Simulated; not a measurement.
**CH₄BCl₃O: a short trajectory**

Aim: follow CH₄BCl₃O for 50 steps with a Nosé-Hoover thermostat (500 K) and see how far bonds stretch and how energy moves between motion and potential.

Computed with an electronic-structure code, Gaussian basis. Level: revPBE/def2-SVP with D4 dispersion.

## Step 1: Structure used throughout

The geometry comes from an earlier relaxation with PBE0-D4 in a triple-zeta def2 set; it is a stationary point, not always the lowest conformer.

SMILES `C[OH+][B-](Cl)(Cl)Cl`, 10 atoms, charge 0, spin multiplicity 1.

Atoms are counted from 1 here; the program's logs count them from 0.

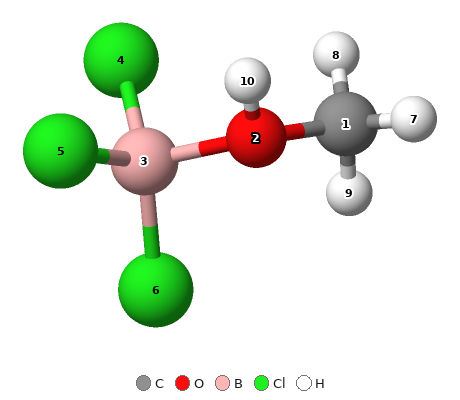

The geometry (carbon grey, oxygen red, boron pink, chlorine green, hydrogen white); atoms are numbered from 1 in the order of the file.

## Step 2: The run

The input, in.yaml:

```yaml
crystal:
  periodic: [false, false, false]
  atoms:
    - {symbol: C, position_ang: [0.299028, -1.015161, 0.849934]}
    - {symbol: O, position_ang: [0.668761, 0.087910, -0.008439]}
    - {symbol: B, position_ang: [-0.469584, 1.011780, -0.672845]}
    - {symbol: Cl, position_ang: [-1.618340, -0.116215, -1.525668]}
    - {symbol: Cl, position_ang: [0.512645, 2.026915, -1.814162]}
    - {symbol: Cl, position_ang: [-1.214582, 1.903255, 0.708405]}
    - {symbol: H, position_ang: [1.213667, -1.410092, 1.286931]}
    - {symbol: H, position_ang: [-0.239945, -1.767150, 0.276451]}
    - {symbol: H, position_ang: [-0.340254, -0.589110, 1.617860]}
    - {symbol: H, position_ang: [1.271605, -0.183433, -0.715566]}
basis:
  gaussian: {orbitals: def2-SVP}
hamiltonian: {xc: {name: revPBE}, dispersion: d4}
md: {timestep: 1 fs, n_steps: 50, ensemble: nvt_nose_hoover, temperature: 500, initial_velocities: maxwell_boltzmann, seed: 627}
```

Started as:

```console
dft run in.yaml --threads 4 --pin off --events-out ev --progress --plain --max-ram 10444MiB
```

Output:

```text
Functional definition: revPBE
  name "revPBE"
  cite "Zhang & Yang, Phys. Rev. Lett. 80, 890 (1998) doi:10.1103/PhysRevLett.80.890"
  cite "Perdew, Burke & Ernzerhof, Phys. Rev. Lett. 77, 3865 (1996) doi:10.1103/PhysRevLett.77.3865"
  parameter kappa = 1.245
  parameter beta = 0.06672455060314922
  exchange = pbe_x(kappa = kappa, mu = beta*pi^2/3)
  correlation = pbe_c(beta = beta)
1272 factors; their error is unknown
mean field evaluation 1: about -41370.3772 eV, gradient 4.1e1 eV
mean field evaluation 2: about -41366.6493 eV, gradient 5.9e1 eV
mean field evaluation 4: about -41374.0904 eV, gradient 2.9e0 eV
mean field evaluation 8: about -41374.1110 eV, gradient 5.6e-2 eV
mean field evaluation 16: about -41374.0492 eV, gradient 3.1e-5 eV
mean field -41374.04919187 eV, -1520.4682634635 hartree, gradient 3.0e-5 eV, S^2 0.000000; 0 other end points of the search recorded, 0 dependent functions left out
the calculation of the forces begins
reference -41374.04923146 eV, -1520.4682649183 hartree; 37, 37 occupied and 79, 79 virtual orbitals, 1272 factors
md step     0: t =     0.00 fs  T =   500.0 K  F+E_penalty+E_count = -41374.98170893 eV  E_kin = 0.517040 eV  conserved = -41374.46466893 eV  (26 SCF iters)
these checks for a lower state are left out or cut short: starts, cluster_reference, orbital_swaps, neighbouring_geometries, increment
1272 factors; their error is unknown
mean field -41374.01357228 eV, -1520.4669544678 hartree, gradient 7.7e-6 eV, S^2 0.000000; 0 other end points of the search recorded, 0 dependent functions left out
the calculation of the forces begins
reference -41374.01361174 eV, -1520.4669559178 hartree; 37, 37 occupied and 79, 79 virtual orbitals, 1272 factors
md step     1: t =     1.00 fs  T =   466.9 K  F+E_penalty+E_count = -41374.94578065 eV  E_kin = 0.482819 eV  conserved = -41374.46296286 eV  (29 SCF iters, 5 dispersion substeps)
these checks for a lower state are left out or cut short: starts, cluster_reference, orbital_swaps, neighbouring_geometries, increment
1272 factors; their error is unknown
mean field -41373.95013380 eV, -1520.4646231464 hartree, gradient 8.7e-6 eV, S^2 0.000000; 0 other end points of the search recorded, 0 dependent functions left out
the calculation of the forces begins
reference -41373.95017312 eV, -1520.4646245914 hartree; 37, 37 occupied and 79, 79 virtual orbitals, 1272 factors
md step     2: t =     2.00 fs  T =   407.5 K  F+E_penalty+E_count = -41374.88173639 eV  E_kin = 0.421425 eV  conserved = -41374.46031944 eV  (28 SCF iters, 5 dispersion substeps)
[... from here on, the SCF cycles and remarks between the steps are left out ...]
md step     3: t =     3.00 fs  T =   355.2 K  F+E_penalty+E_count = -41374.82770725 eV  E_kin = 0.367327 eV  conserved = -41374.46040822 eV  (29 SCF iters, 5 dispersion substeps)
md step     4: t =     4.00 fs  T =   313.6 K  F+E_penalty+E_count = -41374.78548220 eV  E_kin = 0.324244 eV  conserved = -41374.46130485 eV  (30 SCF iters, 5 dispersion substeps)
md step     5: t =     5.00 fs  T =   271.6 K  F+E_penalty+E_count = -41374.74185207 eV  E_kin = 0.280896 eV  conserved = -41374.46107815 eV  (29 SCF iters, 5 dispersion substeps)
md step     6: t =     6.00 fs  T =   230.7 K  F+E_penalty+E_count = -41374.69835847 eV  E_kin = 0.238608 eV  conserved = -41374.45994368 eV  (29 SCF iters, 5 dispersion substeps)
md step     7: t =     7.00 fs  T =   207.3 K  F+E_penalty+E_count = -41374.67247774 eV  E_kin = 0.214416 eV  conserved = -41374.45834099 eV  (30 SCF iters, 5 dispersion substeps)
md step     8: t =     8.00 fs  T =   222.5 K  F+E_penalty+E_count = -41374.68792248 eV  E_kin = 0.230062 eV  conserved = -41374.45825055 eV  (28 SCF iters, 5 dispersion substeps)
md step     9: t =     9.00 fs  T =   275.2 K  F+E_penalty+E_count = -41374.74480250 eV  E_kin = 0.284560 eV  conserved = -41374.46079030 eV  (28 SCF iters, 5 dispersion substeps)
md step    10: t =    10.00 fs  T =   332.3 K  F+E_penalty+E_count = -41374.80594555 eV  E_kin = 0.343586 eV  conserved = -41374.46312715 eV  (29 SCF iters, 5 dispersion substeps)
md step    11: t =    11.00 fs  T =   362.6 K  F+E_penalty+E_count = -41374.83667598 eV  E_kin = 0.374989 eV  conserved = -41374.46273071 eV  (29 SCF iters, 5 dispersion substeps)
md step    12: t =    12.00 fs  T =   369.8 K  F+E_penalty+E_count = -41374.84173999 eV  E_kin = 0.382441 eV  conserved = -41374.46065482 eV  (28 SCF iters, 5 dispersion substeps)
md step    13: t =    13.00 fs  T =   376.7 K  F+E_penalty+E_count = -41374.84860573 eV  E_kin = 0.389575 eV  conserved = -41374.46072543 eV  (28 SCF iters, 5 dispersion substeps)
md step    14: t =    14.00 fs  T =   381.2 K  F+E_penalty+E_count = -41374.85533687 eV  E_kin = 0.394223 eV  conserved = -41374.46317257 eV  (30 SCF iters, 5 dispersion substeps)
md step    15: t =    15.00 fs  T =   355.8 K  F+E_penalty+E_count = -41374.82907131 eV  E_kin = 0.367961 eV  conserved = -41374.46354223 eV  (29 SCF iters, 5 dispersion substeps)
md step    16: t =    16.00 fs  T =   297.7 K  F+E_penalty+E_count = -41374.76575736 eV  E_kin = 0.307896 eV  conserved = -41374.46064445 eV  (30 SCF iters, 5 dispersion substeps)
md step    17: t =    17.00 fs  T =   243.7 K  F+E_penalty+E_count = -41374.70714606 eV  E_kin = 0.251962 eV  conserved = -41374.45827993 eV  (29 SCF iters, 5 dispersion substeps)
md step    18: t =    18.00 fs  T =   225.3 K  F+E_penalty+E_count = -41374.68837491 eV  E_kin = 0.232965 eV  conserved = -41374.45880304 eV  (28 SCF iters, 5 dispersion substeps)
md step    19: t =    19.00 fs  T =   238.8 K  F+E_penalty+E_count = -41374.70355948 eV  E_kin = 0.246938 eV  conserved = -41374.46033503 eV  (29 SCF iters, 5 dispersion substeps)
md step    20: t =    20.00 fs  T =   262.5 K  F+E_penalty+E_count = -41374.72893846 eV  E_kin = 0.271414 eV  conserved = -41374.46161234 eV  (28 SCF iters, 5 dispersion substeps)
md step    21: t =    21.00 fs  T =   277.0 K  F+E_penalty+E_count = -41374.74423172 eV  E_kin = 0.286434 eV  conserved = -41374.46231504 eV  (29 SCF iters, 5 dispersion substeps)
md step    22: t =    22.00 fs  T =   275.4 K  F+E_penalty+E_count = -41374.74115554 eV  E_kin = 0.284831 eV  conserved = -41374.46130855 eV  (29 SCF iters, 5 dispersion substeps)
md step    23: t =    23.00 fs  T =   272.3 K  F+E_penalty+E_count = -41374.73602875 eV  E_kin = 0.281604 eV  conserved = -41374.45989731 eV  (29 SCF iters, 5 dispersion substeps)
md step    24: t =    24.00 fs  T =   282.4 K  F+E_penalty+E_count = -41374.74740085 eV  E_kin = 0.292001 eV  conserved = -41374.46139521 eV  (29 SCF iters, 5 dispersion substeps)
md step    25: t =    25.00 fs  T =   288.8 K  F+E_penalty+E_count = -41374.75521646 eV  E_kin = 0.298640 eV  conserved = -41374.46313636 eV  (29 SCF iters, 5 dispersion substeps)
md step    26: t =    26.00 fs  T =   270.4 K  F+E_penalty+E_count = -41374.73468961 eV  E_kin = 0.279594 eV  conserved = -41374.46223483 eV  (30 SCF iters, 5 dispersion substeps)
md step    27: t =    27.00 fs  T =   234.1 K  F+E_penalty+E_count = -41374.69519310 eV  E_kin = 0.242087 eV  conserved = -41374.46079256 eV  (30 SCF iters, 5 dispersion substeps)
md step    28: t =    28.00 fs  T =   199.8 K  F+E_penalty+E_count = -41374.65789193 eV  E_kin = 0.206604 eV  conserved = -41374.45947040 eV  (28 SCF iters, 5 dispersion substeps)
md step    29: t =    29.00 fs  T =   187.0 K  F+E_penalty+E_count = -41374.64323603 eV  E_kin = 0.193372 eV  conserved = -41374.45851338 eV  (28 SCF iters, 5 dispersion substeps)
md step    30: t =    30.00 fs  T =   207.7 K  F+E_penalty+E_count = -41374.66481400 eV  E_kin = 0.214768 eV  conserved = -41374.45919936 eV  (29 SCF iters, 5 dispersion substeps)
md step    31: t =    31.00 fs  T =   250.7 K  F+E_penalty+E_count = -41374.71127477 eV  E_kin = 0.259278 eV  conserved = -41374.46176551 eV  (29 SCF iters, 5 dispersion substeps)
md step    32: t =    32.00 fs  T =   281.5 K  F+E_penalty+E_count = -41374.74452686 eV  E_kin = 0.291113 eV  conserved = -41374.46392466 eV  (30 SCF iters, 5 dispersion substeps)
md step    33: t =    33.00 fs  T =   275.7 K  F+E_penalty+E_count = -41374.73599117 eV  E_kin = 0.285110 eV  conserved = -41374.46219760 eV  (29 SCF iters, 5 dispersion substeps)
md step    34: t =    34.00 fs  T =   257.8 K  F+E_penalty+E_count = -41374.71307569 eV  E_kin = 0.266545 eV  conserved = -41374.45864504 eV  (29 SCF iters, 5 dispersion substeps)
md step    35: t =    35.00 fs  T =   267.5 K  F+E_penalty+E_count = -41374.72407969 eV  E_kin = 0.276654 eV  conserved = -41374.46035483 eV  (29 SCF iters, 5 dispersion substeps)
md step    36: t =    36.00 fs  T =   285.0 K  F+E_penalty+E_count = -41374.74561146 eV  E_kin = 0.294738 eV  conserved = -41374.46468830 eV  (30 SCF iters, 5 dispersion substeps)
md step    37: t =    37.00 fs  T =   258.1 K  F+E_penalty+E_count = -41374.71652343 eV  E_kin = 0.266883 eV  conserved = -41374.46435359 eV  (29 SCF iters, 5 dispersion substeps)
md step    38: t =    38.00 fs  T =   186.7 K  F+E_penalty+E_count = -41374.63794318 eV  E_kin = 0.193093 eV  conserved = -41374.46032309 eV  (28 SCF iters, 5 dispersion substeps)
md step    39: t =    39.00 fs  T =   122.2 K  F+E_penalty+E_count = -41374.56751801 eV  E_kin = 0.126370 eV  conserved = -41374.45716980 eV  (29 SCF iters, 5 dispersion substeps)
md step    40: t =    40.00 fs  T =   108.8 K  F+E_penalty+E_count = -41374.55321922 eV  E_kin = 0.112477 eV  conserved = -41374.45719464 eV  (30 SCF iters, 5 dispersion substeps)
md step    41: t =    41.00 fs  T =   147.1 K  F+E_penalty+E_count = -41374.59514714 eV  E_kin = 0.152116 eV  conserved = -41374.45998243 eV  (30 SCF iters, 5 dispersion substeps)
md step    42: t =    42.00 fs  T =   199.4 K  F+E_penalty+E_count = -41374.65153488 eV  E_kin = 0.206228 eV  conserved = -41374.46296193 eV  (30 SCF iters, 5 dispersion substeps)
md step    43: t =    43.00 fs  T =   227.3 K  F+E_penalty+E_count = -41374.67953060 eV  E_kin = 0.235064 eV  conserved = -41374.46301806 eV  (29 SCF iters, 5 dispersion substeps)
md step    44: t =    44.00 fs  T =   232.7 K  F+E_penalty+E_count = -41374.68117165 eV  E_kin = 0.240590 eV  conserved = -41374.46012780 eV  (29 SCF iters, 5 dispersion substeps)
md step    45: t =    45.00 fs  T =   253.0 K  F+E_penalty+E_count = -41374.69993490 eV  E_kin = 0.261622 eV  conserved = -41374.45893901 eV  (29 SCF iters, 5 dispersion substeps)
md step    46: t =    46.00 fs  T =   300.1 K  F+E_penalty+E_count = -41374.75119090 eV  E_kin = 0.310340 eV  conserved = -41374.46274059 eV  (30 SCF iters, 5 dispersion substeps)
md step    47: t =    47.00 fs  T =   327.8 K  F+E_penalty+E_count = -41374.78124966 eV  E_kin = 0.338984 eV  conserved = -41374.46561968 eV  (30 SCF iters, 5 dispersion substeps)
md step    48: t =    48.00 fs  T =   297.4 K  F+E_penalty+E_count = -41374.74622311 eV  E_kin = 0.307509 eV  conserved = -41374.46355494 eV  (29 SCF iters, 5 dispersion substeps)
md step    49: t =    49.00 fs  T =   228.9 K  F+E_penalty+E_count = -41374.67073213 eV  E_kin = 0.236656 eV  conserved = -41374.46019336 eV  (30 SCF iters, 5 dispersion substeps)
these checks for a lower state are left out or cut short: starts, cluster_reference, orbital_swaps, neighbouring_geometries, increment
1272 factors; their error is unknown
mean field -41373.71619713 eV, -1520.4560261325 hartree, gradient 1.1e-5 eV, S^2 0.000000; 0 other end points of the search recorded, 0 dependent functions left out
the calculation of the forces begins
reference -41373.71623828 eV, -1520.4560276445 hartree; 37, 37 occupied and 79, 79 virtual orbitals, 1272 factors
1272 factors; their error is unknown
mean field evaluation 416: about -41373.7162 eV, gradient 4.7e-2 eV
mean field -41373.71619713 eV, -1520.4560261325 hartree, gradient 1.1e-5 eV, S^2 0.000000; 1 other end points of the search recorded, 0 dependent functions left out
the calculation of the forces begins
reference -41373.71623828 eV, -1520.4560276445 hartree; 37, 37 occupied and 79, 79 virtual orbitals, 1272 factors
md step    50: t =    50.00 fs  T =   165.6 K  F+E_penalty+E_count = -41374.60281269 eV  E_kin = 0.171237 eV  conserved = -41374.45867575 eV  (28 SCF iters, 5 dispersion substeps)
Total energy: -41374.60285384 eV, -1520.4886101656 hartree
Atom 0 at     0.296772    -1.176723     0.868471 Å, force     0.154021     0.499288     1.556296 eV/Å
Atom 1 at     0.685194     0.034159     0.152680 Å, force     0.359276    -0.101725    -1.638552 eV/Å
Atom 2 at    -0.574602     1.051305    -0.684111 Å, force     0.809701     0.531621    -0.014388 eV/Å
Atom 3 at    -1.582824    -0.132848    -1.588623 Å, force    -0.362195    -0.179128     0.303936 eV/Å
Atom 4 at     0.454022     2.057407    -1.876645 Å, force    -0.089532    -0.461089     0.640513 eV/Å
Atom 5 at    -1.163698     1.971757     0.755930 Å, force    -0.372341    -0.193389    -0.242466 eV/Å
Atom 6 at     1.074449    -1.298834     1.743614 Å, force    -1.543972     0.263471    -1.086992 eV/Å
Atom 7 at     0.291760    -2.130878     0.305764 Å, force     0.048946     0.317767    -0.524894 eV/Å
Atom 8 at    -0.769723    -0.913523     1.160966 Å, force     0.973652    -0.602234     0.408884 eV/Å
Atom 9 at     1.223981    -0.148688    -0.661907 Å, force     0.022444    -0.074581     0.597662 eV/Å
Dipole moment:     0.475362    -0.849124     0.321119 e Å
```

It took 46 s on 4 threads of Intel Xeon Platinum 8488C, shared host.

## Step 3: Frames and traces

One row in 4; energies are counted from the first frame:

```csv
time (fs),T (K),potential (meV),conserved (meV),O2–B3 (Å)
0.0,500,0.0,0.00,1.610
4.0,314,196.2,3.36,1.612
8.0,222,293.8,6.42,1.623
12.0,370,140.0,4.01,1.634
16.0,298,216.0,4.03,1.651
20.0,262,252.8,3.06,1.669
24.0,282,234.3,3.27,1.692
28.0,200,323.8,5.20,1.716
32.0,282,237.2,0.74,1.742
36.0,285,236.1,-0.02,1.768
40.0,109,428.5,7.47,1.791
44.0,233,300.5,4.54,1.810
48.0,297,235.5,1.11,1.820
```

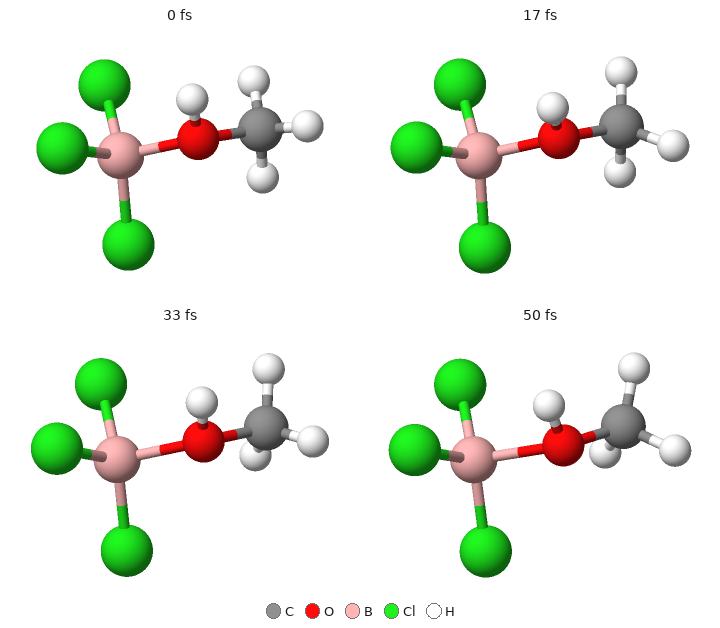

Four frames; sticks are those of the first frame.

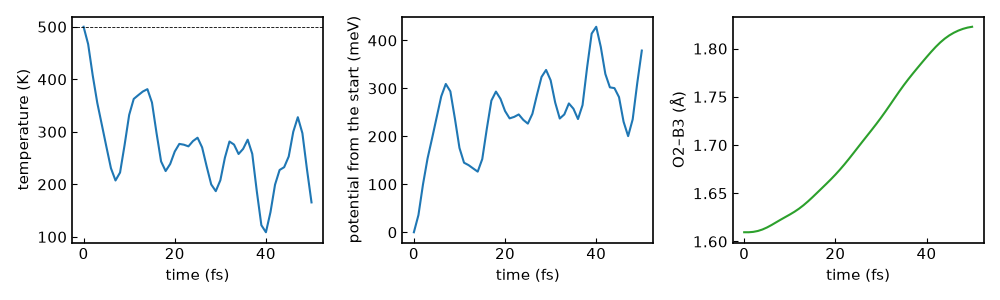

Temperature (the set value dashed), potential energy and the bond that swings most.

Positions (Å) and forces (eV/Å) at 50.0 fs:

```xyz
10

C     0.297   -1.177    0.868    0.154    0.499    1.556
O     0.685    0.034    0.153    0.359   -0.102   -1.639
B    -0.575    1.051   -0.684    0.810    0.532   -0.014
Cl   -1.583   -0.133   -1.589   -0.362   -0.179    0.304
Cl    0.454    2.057   -1.877   -0.090   -0.461    0.641
Cl   -1.164    1.972    0.756   -0.372   -0.193   -0.242
H     1.074   -1.299    1.744   -1.544    0.263   -1.087
H     0.292   -2.131    0.306    0.049    0.318   -0.525
H    -0.770   -0.914    1.161    0.974   -0.602    0.409
H     1.224   -0.149   -0.662    0.022   -0.075    0.598
```

## Step 4: Summary of results

| quantity | value |
| --- | --- |
| length | 50 steps of 1.0 fs |
| temperature, first and last frame | 500, 166 K |
| temperature, second half | mean 233 K, from 109 to 328 K |
| swing of the potential | 428 meV |
| largest change of the conserved energy | 7.50 meV |
| range of O2–B3 | 1.610 to 1.823 Å |

What this shows: From 500 K at the start the temperature swings between 109 and 500 K: with 10 atoms it has no steady value yet; starting near a minimum, about half of the kinetic energy flows into the potential. The conserved energy moves by 7.50 meV, 1.8 % of the potential's swing, so the step is short enough for this stretch. O2–B3 swings most, by 0.21 Å; no bond breaks. A run of 50 fs gives no averages.
